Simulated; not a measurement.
# Geometry relaxation, with input and output: Si₁₆C₁₇ (part 1 of 3)

- system: Si₁₆C₁₇ (defect cell, 33 atoms in the cell)
- method: DFT PBE, scalar-relativistic, plane waves, PAW, no spin polarisation

The structure derives from a Materials Project entry. It belongs to a series of runs on one base structure; here: C interstitial, charge +0, atoms relaxed at the host's cell.

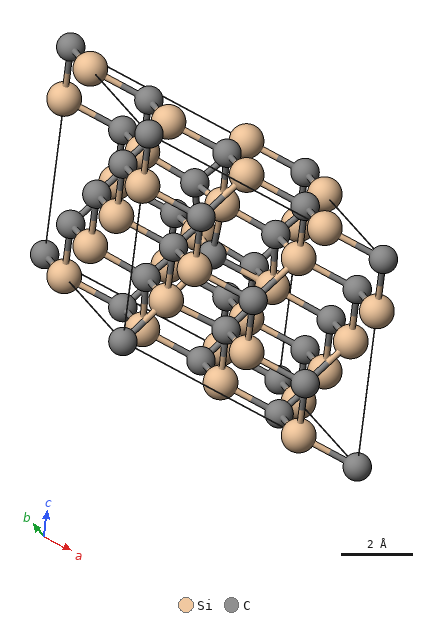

Figure 1. The input geometry (ball-and-stick view of the cell of the calculation, seen slightly off an axis). An atom can appear more than once, as a periodic image.

**The input**
```yaml
crystal:
  lattice:
    - [4.3797259415, -4.3797259415, 4.3797259415]
    - [4.3797259415, 4.3797259415, -4.3797259415]
    - [-4.3797259415, 4.3797259415, 4.3797259415]
  atoms:
    - { symbol: Si, position: [0.5, 0.0, 0.25] }
    - { symbol: Si, position: [0.75, 0.75, 0.25] }
    - { symbol: Si, position: [0.0, 0.5, 0.25] }
    - { symbol: Si, position: [0.25, 0.0, 0.5] }
    - { symbol: Si, position: [0.2407113748, 0.2481650764, 0.2391648086] }
    - { symbol: Si, position: [0.5216540716, 0.7675455671, 0.5142728712] }
    - { symbol: Si, position: [0.7514394729, 0.5077625599, 0.5034012596] }
    - { symbol: Si, position: [0.0, 0.0, 0.75] }
    - { symbol: Si, position: [0.0, 0.25, 0.5] }
    - { symbol: Si, position: [0.25, 0.75, 0.75] }
    - { symbol: Si, position: [0.5089330718, 0.5056622513, 0.7563066976] }
    - { symbol: Si, position: [0.75, 0.0, 0.0] }
    - { symbol: Si, position: [0.75, 0.25, 0.75] }
    - { symbol: Si, position: [0.0, 0.75, 0.0] }
    - { symbol: Si, position: [0.25, 0.5, 0.0] }
    - { symbol: Si, position: [0.5, 0.25, 0.0] }
    - { symbol: C, position: [0.5, 0.0, 0.5] }
    - { symbol: C, position: [0.7574910555, 0.7571065202, 0.5008770759] }
    - { symbol: C, position: [0.0, 0.5, 0.5] }
    - { symbol: C, position: [0.25, 0.0, 0.75] }
    - { symbol: C, position: [0.2461422447, 0.2550451335, 0.4962215422] }
    - { symbol: C, position: [0.4718850059, 0.7399289788, 0.7396562285] }
    - { symbol: C, position: [0.7364672219, 0.5014385195, 0.7509542524] }
    - { symbol: C, position: [0.0, 0.0, 0.0] }
    - { symbol: C, position: [0.0, 0.25, 0.75] }
    - { symbol: C, position: [0.25, 0.75, 0.0] }
    - { symbol: C, position: [0.5, 0.5, 0.0] }
    - { symbol: C, position: [0.75, 0.0, 0.25] }
    - { symbol: C, position: [0.75, 0.25, 0.0] }
    - { symbol: C, position: [0.0, 0.75, 0.25] }
    - { symbol: C, position: [0.2384422971, 0.4976491894, 0.2440772966] }
    - { symbol: C, position: [0.5035823337, 0.270955177, 0.2461596127] }
    - { symbol: C, position: [0.4955321964, 0.5118676475, 0.5022080382] }
  host:
    lattice:
      - [0.0, 2.1898629708, 2.1898629708]
      - [2.1898629708, 0.0, 2.1898629708]
      - [2.1898629708, 2.1898629708, 0.0]
    atoms:
      - { symbol: Si, position: [0.25, 0.25, 0.25] }
      - { symbol: C, position: [0.0, 0.0, 0.0] }
basis:
  ecutwfc: 420
  xc_grid: 2
kpoints:
  mp_grid: { grid: [2, 2, 2], shift: [0.5, 0.5, 0.5] }
hamiltonian:
  xc: pbe
scf:
  occupations: { method: gaussian, width: 0.01 }
output:
  forces: true
  stress: false
  eigenvalues: true
  charged_corrections:
    defect_position: [0.5, 0.5, 0.5]
    epsilon: [[10.3878, 0.0, 0.0], [0.0, 10.3878, 0.0], [0.0, 0.0, 10.3878]]
  write_density: true
  write_potential: true
  elf: true
  volumetric_format: npy
relax:
  adjacent_minimum: "off"
  f_tol: 0.025
  max_steps: 45
```

Hardware: 4 threads of AMD EPYC (Zen 3), 64 GiB of memory available, shared host.

Run as:
```bash
dft run input.yaml --threads 4 --pin off --max-ram 10240MiB --backend cpu --events-out ev --progress --plain --runs-dir out
```

**What the program printed**
```
Engine: dft, x86_64-unknown-linux-gnu
Pseudopotentials: kind: paw
Pseudopotential: Si, paw, valence charge 4, recommended cutoff 420 eV (normal), Si.paw
Pseudopotential: C, paw, valence charge 4, recommended cutoff 420 eV (normal), C.paw
Functional definition: PBE
  parameter kappa = 0.804
  parameter beta = 0.06672455060314922
  exchange = pbe_x(kappa = kappa, mu = beta*pi^2/3)
  correlation = pbe_c(beta = beta)
Crystal: 33 atoms, lattice volume = 336.048 Å³
Basis set: ecut = 420 eV, 6603 PW (Γ), exchange–correlation on 108×108×108 points (8 copies of the dense FFT grid, shifted against one another)
Bands: 99, of which v1, the nominal top of the filled ones, is band 66 counted from 1 (65 counted from 0)
Symmetry: 1 space group operations
Space group: P1 (ITA 1), of the structure as read, at distance tolerance 7.0e-5 Å
k-points: 4 of 8 (time reversal used)
Non-local potential: Si, projectors of the file, l = 0: 2, l = 1: 2, l = 2: 2
Non-local potential: C, projectors of the file, l = 0: 2, l = 1: 2, l = 2: 1
PAW form: soft (Blöchl's): semilocal exchange-correlation on the pseudo side does not see the compensation charge
PAW one-centre angular grid: Si, 110 points (default); XC on 64 Gauss nodes
PAW one-centre angular grid: C, 110 points (default); XC on 64 Gauss nodes
Initial density: superposition of atomic densities (neutral atoms: chi_scale 0, normalization atom), corrected by the library's trained network
Initial wavefunctions: pseudopotential atomic-orbital guess
Functional: x = pbe(κ = 0.804, μ = 0.2195149727645171), c = pbe(β = 0.06672455060314922)
SCF iter   1: F=—  HF=-14434.138385 eV  |F-HF|=—  |Δ(HF+E_count)|=         —  Δρ=1.50e-2  dr2=6.93e-1  ethr=1.77e-3  ⟨swp⟩=6.0  Hψ=1838  notcnv=0  defer=46
preconditioner: auto → Resta (q_TF=auto, 2.335 Å⁻¹)  ε∞=4.9  [insulator: Δε(μ)=0.032 eV  Ē_g=11.712 eV  σ=0.010 eV  W_gap=0.98  n_scr=78 (ndim 8)  ℏωp=23.3 eV  f_vac=0.000  D(μ)=4.03/eV (n_scr^D=18)  ε∞_Penn≈4.9]
SCF iter   2: F=—  HF=-14434.064933 eV  |F-HF|=—  |Δ(HF+E_count)|=   7.35e-2  Δρ=4.49e-3  dr2=6.96e-2  ethr=5.25e-4  ⟨swp⟩=2.0  Hψ=463  notcnv=0  defer=93
SCF iter   3: F=—  HF=-14434.055566 eV  |F-HF|=—  |Δ(HF+E_count)|=   9.37e-3  Δρ=1.83e-3  dr2=1.26e-2  ethr=5.27e-5  ⟨swp⟩=2.0  Hψ=311  notcnv=0  defer=110
SCF iter   4: F=—  HF=-14434.053500 eV  |F-HF|=—  |Δ(HF+E_count)|=   2.07e-3  Δρ=7.51e-4  dr2=2.40e-3  ethr=9.55e-6  ⟨swp⟩=2.5  Hψ=509  notcnv=0  defer=110
SCF iter   5: F=—  HF=-14434.053328 eV  |F-HF|=—  |Δ(HF+E_count)|=   1.72e-4  Δρ=3.22e-4  dr2=2.81e-4  ethr=1.82e-6  ⟨swp⟩=2.5  Hψ=499  notcnv=0  defer=110
SCF iter   6: F=—  HF=-14434.053347 eV  |F-HF|=—  |Δ(HF+E_count)|=   1.87e-5  Δρ=2.63e-4  dr2=1.45e-4  ethr=2.13e-7  ⟨swp⟩=2.5  Hψ=551  notcnv=0  defer=110
SCF iter   7: F=-14434.053326 eV  HF=-14434.053335 eV  |F-HF|=9.08e-6  |Δ(HF+E_count)|=   1.13e-5  Δρ=7.34e-5  dr2=1.51e-5  ethr=1.18e-8  ⟨swp⟩=18.0  Hψ=3489  notcnv=0
SCF 1 converged in 7 iterations: F = -14434.053326 eV  dr2 = 1.51e-5
  greatest PAW one-centre occupation: 0.767 electrons in one spin orbital (limit 2), on the C atom at site 32 (counted from 0), in its partial waves of l = 0
relax step   1: F+E_penalty+E_count = -14434.05332619 eV  Δ(F+E_penalty+E_count) = +0.000e0 eV  max|allowed force component| = 3.661e0 eV/Å  Δτ_max = 0.0000 Å  (7 SCF iters, dr2 threshold 1.56e-5 eV, accepted)
Initial density: handed on by an earlier stage of this run
Initial wavefunctions: those handed on with the density
iter 1 solved again at ethr=6.52e-4 eV; its pass at ethr=3.10e-3 eV (dr2=8.60e-1 eV) is discarded
SCF iter   1: F=—  HF=-14435.639433 eV  |F-HF|=—  |Δ(HF+E_count)|=         —  Δρ=1.51e-2  dr2=8.71e-1  ethr=6.52e-4  ⟨swp⟩=1.0  Hψ=1370  notcnv=0  defer=110
preconditioner: auto → Resta (q_TF=auto, 2.335 Å⁻¹)  ε∞=4.9  [insulator: Δε(μ)=0.105 eV  Ē_g=11.750 eV  σ=0.010 eV  W_gap=1.00  n_scr=78 (ndim 8)  ℏωp=23.3 eV  f_vac=0.000  D(μ)=0.00/eV (n_scr^D=0)  ε∞_Penn≈4.9]
SCF iter   2: F=—  HF=-14435.469844 eV  |F-HF|=—  |Δ(HF+E_count)|=   1.70e-1  Δρ=5.87e-3  dr2=1.30e-1  ethr=6.52e-4  ⟨swp⟩=3.0  Hψ=482  notcnv=0  defer=110
preconditioner: auto → Kerker (q_TF=auto, 2.335 Å⁻¹)  [metal: Δε(μ)=0.009 eV  Ē_g=11.749 eV  σ=0.010 eV  W_gap=0.48  n_scr=78 (ndim 8)  ℏωp=23.3 eV  f_vac=0.000  D(μ)=60.93/eV (n_scr^D=1054)]
SCF iter   3: F=—  HF=-14435.443909 eV  |F-HF|=—  |Δ(HF+E_count)|=   2.59e-2  Δρ=3.01e-3  dr2=3.14e-2  ethr=9.85e-5  ⟨swp⟩=3.2  Hψ=525  notcnv=0  defer=110
SCF iter   4: F=—  HF=-14435.439744 eV  |F-HF|=—  |Δ(HF+E_count)|=   4.16e-3  Δρ=3.30e-3  dr2=4.30e-2  ethr=2.38e-5  ⟨swp⟩=2.2  Hψ=567  notcnv=0  defer=111
SCF iter   5: F=—  HF=-14435.437023 eV  |F-HF|=—  |Δ(HF+E_count)|=   2.72e-3  Δρ=7.46e-4  dr2=1.29e-3  ethr=2.38e-5  ⟨swp⟩=1.0  Hψ=285  notcnv=0  defer=111
SCF iter   6: F=—  HF=-14435.436865 eV  |F-HF|=—  |Δ(HF+E_count)|=   1.59e-4  Δρ=1.07e-4  dr2=7.76e-5  ethr=9.74e-7  ⟨swp⟩=2.5  Hψ=551  notcnv=0  defer=111
SCF iter   7: F=-14435.436836 eV  HF=-14435.436850 eV  |F-HF|=1.43e-5  |Δ(HF+E_count)|=   1.40e-5  Δρ=6.78e-5  dr2=1.98e-5  ethr=5.88e-8  ⟨swp⟩=20.0  Hψ=4198  notcnv=0
SCF 2 converged in 7 iterations: F = -14435.436836 eV  dr2 = 1.98e-5
[... from here on the iterations of each SCF are left out, up to the last one ...]
relax step   2: F+E_penalty+E_count = -14435.43683618 eV  Δ(F+E_penalty+E_count) = -1.384e0 eV  max|allowed force component| = 1.983e0 eV/Å  Δτ_max = 0.1102 Å  (7 SCF iters, dr2 threshold 1.00e-4 eV, accepted)
preconditioner: auto → Resta (q_TF=auto, 2.335 Å⁻¹)  ε∞=4.9  [insulator: Δε(μ)=0.889 eV  Ē_g=11.750 eV  σ=0.010 eV  W_gap=1.00  n_scr=78 (ndim 8)  ℏωp=23.3 eV  f_vac=0.000  D(μ)=0.00/eV (n_scr^D=0)  ε∞_Penn≈4.9]
SCF 3 converged in 6 iterations: F = -14436.476159 eV  dr2 = 9.29e-8
relax step   3: F+E_penalty+E_count = -14436.47615861 eV  Δ(F+E_penalty+E_count) = -1.039e0 eV  max|allowed force component| = 1.377e0 eV/Å  Δτ_max = 0.2000 Å  (6 SCF iters, dr2 threshold 1.00e-4 eV, accepted)
preconditioner: auto → Resta (q_TF=auto, 2.335 Å⁻¹)  ε∞=4.9  [insulator: Δε(μ)=1.316 eV  Ē_g=11.787 eV  σ=0.010 eV  W_gap=1.00  n_scr=78 (ndim 8)  ℏωp=23.3 eV  f_vac=0.000  D(μ)=0.00/eV (n_scr^D=0)  ε∞_Penn≈4.9]
SCF 4 converged in 6 iterations: F = -14436.902765 eV  dr2 = 4.37e-8
relax step   4: F+E_penalty+E_count = -14436.90276500 eV  Δ(F+E_penalty+E_count) = -4.266e-1 eV  max|allowed force component| = 1.482e0 eV/Å  Δτ_max = 0.1152 Å  (6 SCF iters, dr2 threshold 1.00e-4 eV, accepted)
preconditioner: auto → Resta (q_TF=auto, 2.335 Å⁻¹)  ε∞=4.9  [insulator: Δε(μ)=1.368 eV  Ē_g=11.826 eV  σ=0.010 eV  W_gap=1.00  n_scr=78 (ndim 8)  ℏωp=23.3 eV  f_vac=0.000  D(μ)=0.00/eV (n_scr^D=0)  ε∞_Penn≈4.9]
SCF 5 converged in 5 iterations: F = -14437.452406 eV  dr2 = 2.11e-5
relax step   5: F+E_penalty+E_count = -14437.45240606 eV  Δ(F+E_penalty+E_count) = -5.496e-1 eV  max|allowed force component| = 1.216e0 eV/Å  Δτ_max = 0.1959 Å  (5 SCF iters, dr2 threshold 1.00e-4 eV, accepted)
preconditioner: auto → Resta (q_TF=auto, 2.335 Å⁻¹)  ε∞=4.8  [insulator: Δε(μ)=1.314 eV  Ē_g=11.870 eV  σ=0.010 eV  W_gap=1.00  n_scr=78 (ndim 8)  ℏωp=23.3 eV  f_vac=0.000  D(μ)=0.00/eV (n_scr^D=0)  ε∞_Penn≈4.8]
SCF 6 converged in 5 iterations: F = -14437.872067 eV  dr2 = 1.93e-5
relax step   6: F+E_penalty+E_count = -14437.87206697 eV  Δ(F+E_penalty+E_count) = -4.197e-1 eV  max|allowed force component| = 9.362e-1 eV/Å  Δτ_max = 0.2000 Å  (5 SCF iters, dr2 threshold 1.00e-4 eV, accepted)
preconditioner: auto → Resta (q_TF=auto, 2.335 Å⁻¹)  ε∞=4.8  [insulator: Δε(μ)=1.198 eV  Ē_g=11.899 eV  σ=0.010 eV  W_gap=1.00  n_scr=78 (ndim 8)  ℏωp=23.3 eV  f_vac=0.000  D(μ)=0.00/eV (n_scr^D=0)  ε∞_Penn≈4.8]
SCF 7 converged in 5 iterations: F = -14438.229417 eV  dr2 = 2.51e-5
relax step   7: F+E_penalty+E_count = -14438.22941746 eV  Δ(F+E_penalty+E_count) = -3.574e-1 eV  max|allowed force component| = 1.077e0 eV/Å  Δτ_max = 0.1926 Å  (5 SCF iters, dr2 threshold 1.00e-4 eV, accepted)
preconditioner: auto → Resta (q_TF=auto, 2.335 Å⁻¹)  ε∞=4.8  [insulator: Δε(μ)=0.876 eV  Ē_g=11.880 eV  σ=0.010 eV  W_gap=1.00  n_scr=78 (ndim 8)  ℏωp=23.3 eV  f_vac=0.000  D(μ)=0.00/eV (n_scr^D=0)  ε∞_Penn≈4.8]
SCF 8 converged in 5 iterations: F = -14438.359062 eV  dr2 = 3.10e-5
relax step   8: F+E_penalty+E_count = -14438.35906192 eV  Δ(F+E_penalty+E_count) = -1.296e-1 eV  max|allowed force component| = 5.571e-1 eV/Å  Δτ_max = 0.2000 Å  (5 SCF iters, dr2 threshold 1.00e-4 eV, accepted)
preconditioner: auto → Resta (q_TF=auto, 2.335 Å⁻¹)  ε∞=4.8  [insulator: Δε(μ)=1.105 eV  Ē_g=11.895 eV  σ=0.010 eV  W_gap=1.00  n_scr=78 (ndim 8)  ℏωp=23.3 eV  f_vac=0.000  D(μ)=0.00/eV (n_scr^D=0)  ε∞_Penn≈4.8]
SCF 9 converged in 5 iterations: F = -14438.379650 eV  dr2 = 5.18e-6
relax step   9: F+E_penalty+E_count = -14438.37964962 eV  Δ(F+E_penalty+E_count) = -2.059e-2 eV  max|allowed force component| = 1.042e0 eV/Å  Δτ_max = 0.0982 Å  (5 SCF iters, dr2 threshold 8.31e-5 eV, accepted)
preconditioner: auto → Resta (q_TF=auto, 2.335 Å⁻¹)  ε∞=4.8  [insulator: Δε(μ)=0.998 eV  Ē_g=11.881 eV  σ=0.010 eV  W_gap=1.00  n_scr=78 (ndim 8)  ℏωp=23.3 eV  f_vac=0.000  D(μ)=0.00/eV (n_scr^D=0)  ε∞_Penn≈4.8]
SCF 10 converged in 4 iterations: F = -14438.408441 eV  dr2 = 1.97e-5
relax step  10: F+E_penalty+E_count = -14438.40844105 eV  Δ(F+E_penalty+E_count) = -2.879e-2 eV  max|allowed force component| = 2.006e-1 eV/Å  Δτ_max = 0.0490 Å  (4 SCF iters, dr2 threshold 1.00e-4 eV, accepted)
preconditioner: auto → Resta (q_TF=auto, 2.335 Å⁻¹)  ε∞=4.8  [insulator: Δε(μ)=1.019 eV  Ē_g=11.878 eV  σ=0.010 eV  W_gap=1.00  n_scr=78 (ndim 8)  ℏωp=23.3 eV  f_vac=0.000  D(μ)=0.00/eV (n_scr^D=0)  ε∞_Penn≈4.8]
SCF 11 converged in 5 iterations: F = -14438.410196 eV  dr2 = 4.20e-7
relax step  11: F+E_penalty+E_count = -14438.41019581 eV  Δ(F+E_penalty+E_count) = -1.755e-3 eV  max|allowed force component| = 5.920e-2 eV/Å  Δτ_max = 0.0160 Å  (5 SCF iters, dr2 threshold 2.52e-6 eV, accepted)
preconditioner: auto → Resta (q_TF=auto, 2.335 Å⁻¹)  ε∞=4.8  [insulator: Δε(μ)=1.022 eV  Ē_g=11.883 eV  σ=0.010 eV  W_gap=1.00  n_scr=78 (ndim 8)  ℏωp=23.3 eV  f_vac=0.000  D(μ)=0.00/eV (n_scr^D=0)  ε∞_Penn≈4.8]
SCF 12 converged in 6 iterations: F = -14438.411876 eV  dr2 = 7.65e-8
relax step  12: F+E_penalty+E_count = -14438.41187598 eV  Δ(F+E_penalty+E_count) = -1.680e-3 eV  max|allowed force component| = 2.179e-1 eV/Å  Δτ_max = 0.0436 Å  (6 SCF iters, accepted)
preconditioner: auto → Resta (q_TF=auto, 2.335 Å⁻¹)  ε∞=4.8  [insulator: Δε(μ)=1.002 eV  Ē_g=11.884 eV  σ=0.010 eV  W_gap=1.00  n_scr=78 (ndim 8)  ℏωp=23.3 eV  f_vac=0.000  D(μ)=0.00/eV (n_scr^D=0)  ε∞_Penn≈4.8]
SCF 13 converged in 6 iterations: F = -14438.420311 eV  dr2 = 1.20e-6
relax step  13: F+E_penalty+E_count = -14438.42031081 eV  Δ(F+E_penalty+E_count) = -8.435e-3 eV  max|allowed force component| = 2.296e-1 eV/Å  Δτ_max = 0.1296 Å  (6 SCF iters, dr2 threshold 4.13e-6 eV, accepted)
preconditioner: auto → Resta (q_TF=auto, 2.335 Å⁻¹)  ε∞=4.8  [insulator: Δε(μ)=1.000 eV  Ē_g=11.882 eV  σ=0.010 eV  W_gap=1.00  n_scr=78 (ndim 8)  ℏωp=23.3 eV  f_vac=0.000  D(μ)=0.00/eV (n_scr^D=0)  ε∞_Penn≈4.8]
SCF 14 converged in 4 iterations: F = -14438.431830 eV  dr2 = 8.03e-6
```

The PBE relaxation behind this (33 atoms in its input) took 1.7 min on 4 threads of AMD EPYC 7R43 (Zen 3). The machine was shared, so the time is rough. The program was a development build.
